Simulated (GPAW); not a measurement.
# Cu3N (Pm-3m): G0W0 with GPAW, start to end, part 2 of 2

Wanted: ground state, empty states, screening and self-energy for Cu3N (Pm-3m).

GPAW 26.7.0; PBE and many-body steps on it, plane waves. Known limits of the many-body steps: not at the basis limit; d shell near the gap, gap tends to lie low; coarse k mesh.

So far. Step 3 (Bands along the symmetry lines): The gap is 0.170 eV, as in the run before at this level. Step 4 (Empty states on the mesh, 4×4×4 mesh, 300 bands): On this mesh the gap is 0.170 eV.

The database entry behind the starting cell differs from later determinations by our own check (0.1 to 0.3 % short, probably kX units), so it need not match the best structure at ambient conditions.

**5. Screening and self-energy, 4×4×4 mesh, 290 bands, screening to 175 eV**

G0W0 replaces the xc potential by the self-energy, built once from these orbitals. Only a window of levels is corrected, while the sums run over the empty bands that the input names.

This step: G0W0 on PBE, plane waves, PAW.

Input file run.py:

```python
import json
import numpy as np
from gpaw.mpi import world
from gpaw.response.g0w0 import G0W0

gw = G0W0('full.gpw',
    filename='gw',
    kpts=[0, 7, 8, 9],
    bands=(17, 21),
    ecut=175,
    nbands=290,
    integrate_gamma='WS',
    ppa=True)
gw.calculate()
res = {mode: {k: v for k, v in r.items() if k != 'sigma_eskwn'}
       for mode, r in gw.all_results.items()}

if world.rank == 0:
    with open('result.json', 'w') as f:
        json.dump(res, f, default=lambda x: x.tolist())
```

Run with:

```
> mpirun -n 8 gpaw python run.py
```

Numbers of over 12 decimals in the logs are rounded to 6 here.

Log:

```text
Using integrator: PointIntegrator
FrequencyGridDescriptor(from 0.000+0.000j to 0.000+27.211j eV, 2 points)
Nonperiodic BCs:  [False False False]
Using integrator: PointIntegrator
FrequencyGridDescriptor(from 0.000+0.000j to 0.000+27.211j eV, 2 points)
Nonperiodic BCs:  [False False False]
  ___  _ _ _
 |   || | | |
 | | || | | |
 |__ ||_____|
 |___|

BZ k-points: Symmetries present (total): 48

  [... matrices ...]
64 k-points: 4 x 4 x 4 Monkhorst-Pack grid + [1/8,1/8,1/8]
10 k-points in the irreducible part of the Brillouin zone
       k-points in crystal coordinates                weights
   0:     0.00000000    0.00000000    0.00000000          1/64
   1:     0.25000000    0.00000000    0.00000000          6/64
   2:     0.25000000    0.25000000    0.00000000         12/64
   3:     0.25000000    0.25000000    0.25000000          8/64
   4:     0.50000000    0.00000000    0.00000000          3/64
   5:     0.50000000    0.25000000    0.00000000         12/64
   6:     0.50000000    0.25000000    0.25000000         12/64
   7:     0.50000000    0.50000000    0.00000000          3/64
   8:     0.50000000    0.50000000    0.25000000          6/64
   9:     0.50000000    0.50000000    0.50000000          1/64

Distributing spins, k-points and bands (1 x 4 x 4) over 8 processes
Number of blocks: 1

Quasi particle states:
k-points (IBZ indices): [0, 7, 8, 9]
Band range: (17, 21)
  [... matrices ...]
Computational parameters:
Plane wave cut-off: 175 eV
Number of bands: 290
Coulomb cutoff: None
Broadening: 0.1 eV

fxc modes: GW
Kernel: RPA
Using Godby-Needs plasmon-pole approximation:
  Fitting energy: i*E0, E0 = 1.000 Hartree
Summing all q:

Calculating screened Coulomb potential
No Coulomb truncation
FrequencyGridDescriptor(from 0.000+0.000j to 0.000+27.211j eV, 2 points)
Removing empty qpoint cache files...

Calculating chi0 body with:
    Ground state adapter containing:
    Number of spins: 1
    Number of kpoints: 64
    Number of irreducible kpoints: 10
    Number of completely occupied states: 19
    Number of partially occupied states: 19
    Occupied states memory: 4.0078125 M / cpu

    Linear response parametrization:
    q_c: [0.0, 0.0, 0.0]
    Number of frequency points: 2
    Planewave cutoff: 175.0
    Number of bands: 290
    Number of planewaves: 257
    Broadening (eta): 1e-06
    comm.size: 8
    kncomm.size: 8
    blockcomm.size: 1

    Memory estimate of potentially large arrays:
        chi0_wGG: 2.015656 M / cpu
Integrating chi0 body.

Symmetries of q_c:
    Direct symmetries (Uq -> q): 48
    Indirect symmetries (TUq -> q): 0
In total 48 allowed symmetries.

  [... matrices ...]
10 groups of equivalent kpoints. 84.375% reduction.

Integral kind: response function
Integrating chi0 head and wings.

Symmetries of q_c:
    Direct symmetries (Uq -> q): 48
    Indirect symmetries (TUq -> q): 0
In total 48 allowed symmetries.

  [... matrices ...]
10 groups of equivalent kpoints. 84.375% reduction.

Integral kind: response function wings

Calculating chi0 body with:
    Ground state adapter containing:
    Number of spins: 1
    Number of kpoints: 64
    Number of irreducible kpoints: 10
    Number of completely occupied states: 19
    Number of partially occupied states: 19
    Occupied states memory: 4.0078125 M / cpu

    Linear response parametrization:
[... the further q-points ...]

Results:
f:      Occupation numbers
eps:     KS-eigenvalues [eV]
vxc:     KS vxc [eV]
exx:     Exact exchange [eV]
sigma:   Self-energies [eV]
dsigma:  Self-energy derivatives
Z:       Renormalization factors
qp:      QP-energies [eV]

k-point 0 (0): (0.000, 0.000, 0.000)                GW
band       f     eps     vxc     exx   sigma  dsigma       Z      qp
                                                                   GW
  17   1.000   3.715 -39.080 -49.278   9.904  -0.471   0.680   3.514
  18   1.000   3.758 -38.735 -48.486   9.406  -0.460   0.685   3.522
  19   0.000   6.565 -32.581 -30.247  -1.518  -0.372   0.729   7.160
  20   0.000  10.857 -18.411 -13.397  -4.534  -0.292   0.774  11.228

k-point 1 (7): (0.500, 0.500, 0.000)                GW
band       f     eps     vxc     exx   sigma  dsigma       Z      qp
                                                                   GW
  17   1.000   4.475 -34.392 -41.986   7.309  -0.412   0.708   4.273
  18   1.000   4.860 -32.931 -40.023   6.906  -0.401   0.714   4.728
  19   0.000   5.721 -15.946 -14.413  -1.758  -0.278   0.782   5.545
  20   0.000   9.122 -16.073 -10.348  -5.189  -0.281   0.781   9.540

k-point 2 (8): (0.500, 0.500, 0.250)                GW
band       f     eps     vxc     exx   sigma  dsigma       Z      qp
                                                                   GW
  17   1.000   4.635 -31.837 -38.502   6.368  -0.393   0.718   4.422
  18   1.000   5.270 -32.839 -39.125   6.108  -0.388   0.720   5.141
  19   0.000   5.973 -13.341 -11.022  -2.558  -0.263   0.792   5.783
  20   0.000   8.612 -18.808 -15.631  -2.992  -0.298   0.770   8.755

k-point 3 (9): (0.500, 0.500, 0.500)                GW
band       f     eps     vxc     exx   sigma  dsigma       Z      qp
                                                                   GW
  17   1.000   5.552 -33.250 -39.155   5.757  -0.384   0.723   5.444
  18   1.000   5.552 -33.250 -39.155   5.757  -0.384   0.723   5.444
  19   0.000   6.329 -10.370  -7.156  -3.464  -0.247   0.802   6.129
  20   0.000   6.329 -10.370  -7.156  -3.464  -0.247   0.802   6.129
```

It took 2.1 min on 8 MPI ranks of Intel Xeon 6975P-C (Granite Rapids), shared host; peak memory 3 GiB.

This step gave:

| Item | Value |
| --- | --- |
| G0W0 gap on the mesh | 0.1006 eV |
| least direct G0W0 gap on the computed points | 0.6421 eV |
| Z at the valence top | 0.7225 |
| Z at the conduction bottom | 0.7825 |
| starting gap on the mesh | 0.1697 eV |
| k of the valence top | 0.5, 0.5, 0.5 |
| k of the conduction bottom | 0.5, 0.5, 0 |

The gap on the mesh goes from 0.17 eV to 0.10 eV, a correction of −0.07 eV.

Limits: finite bands, cutoff and mesh; d shell near the gap, gap tends to lie low; coarse k mesh. v1 is the top filled band, c1 the lowest empty one. The levels before and after the correction (eV, zero at the valence-band top of each column):

|  | conduction bottom | valence top |
| --- | --- | --- |
| Kohn-Sham | 0.17 | 0.00 |
| G0W0 | 0.10 | 0.00 |

|  | level | energy (eV) |
| --- | --- | --- |
| Kohn-Sham | (0.5 0.5 0) v2 | -1.077 |
| Kohn-Sham | (0.5 0.5 0) v1 | -0.691 |
| Kohn-Sham | (0.5 0.5 0) c1 | 0.170 |
| Kohn-Sham | (0.5 0.5 0) c2 | 3.570 |
| Kohn-Sham | (0.5 0.5 0.5) v2-v1 | 0.000 |
| Kohn-Sham | (0.5 0.5 0.5) c1-c2 | 0.777 |
| G0W0 | (0.5 0.5 0) v2 | -1.171 |
| G0W0 | (0.5 0.5 0) v1 | -0.716 |
| G0W0 | (0.5 0.5 0) c1 | 0.101 |
| G0W0 | (0.5 0.5 0) c2 | 4.096 |
| G0W0 | (0.5 0.5 0.5) v2-v1 | 0.000 |
| G0W0 | (0.5 0.5 0.5) c1-c2 | 0.685 |

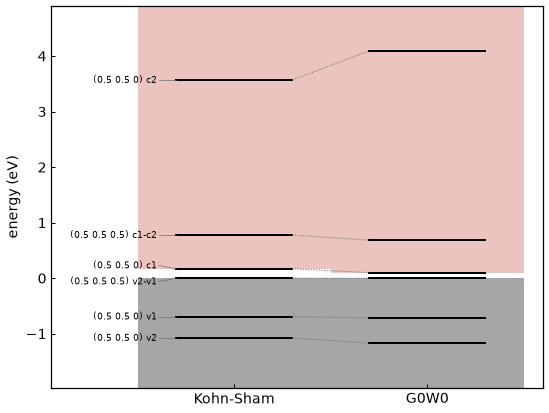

Levels before and after the correction. Shaded: valence and conduction bands.

**6. Where the time went**

Times are wall times on 8 MPI ranks of Intel Xeon 6975P-C (Granite Rapids), shared host, good to a factor of about two.

| step | time | share | memory (GiB) |
| --- | --- | --- | --- |
| ground state | 8.5 s | 5 % | 1.3 |
| bands along the symmetry lines | 9 s | 5 % | 1.5 |
| empty states on the mesh | 19 s | 12 % | 3.1 |
| screening and self-energy | 2.1 min | 78 % | 3.0 |

**7. Results**

| Quantity | Value |
| --- | --- |
| PBE gap | 0.17 eV, indirect |
| G0W0 gap on the mesh | 0.10 eV |
| GW settings | 4×4×4 mesh, 290 bands, screening to 175 eV, Godby-Needs plasmon pole |
| known limits | not at the basis limit; d shell near the gap, gap tends to lie low; coarse k mesh |

G0W0 moves the gap on the mesh from 0.17 eV to 0.10 eV (−0.07 eV), with Z of 0.72 and 0.78 at the edges. The dearest step here is «screening and self-energy». Bands and cutoff are finite, so the gap is not at the basis limit. The miss can reach some tenths of an eV and take either sign; the mesh is an error of its own. These stock PAW sets were not made for GW. The 4×4×4 mesh is coarse for this cell, which bears on the long-range parts of exchange and screening. A d shell, filled or nearly so, lies near the gap. One-shot GW converges very slowly in bands there, not always from below, and on a semilocal start the gap tends to come out low; starts rich in exact exchange can overshoot instead.

[Paths, hosts, dates, memory and timing lines, banners, echoed tables and standing remarks are left out of the program output.]

[Logs are printed without paths, hosts, clocks, repeated set-up lines and the standing remarks that a program may print on its own settings, such as how far it seeks lower states.]

[Runs of the session that timed out or met a known fault of the program may be left out.]

[Hosts, paths, dates, database ids (printed as entryN), source tags and the programs' standing remarks are cut or masked in the printed files.]
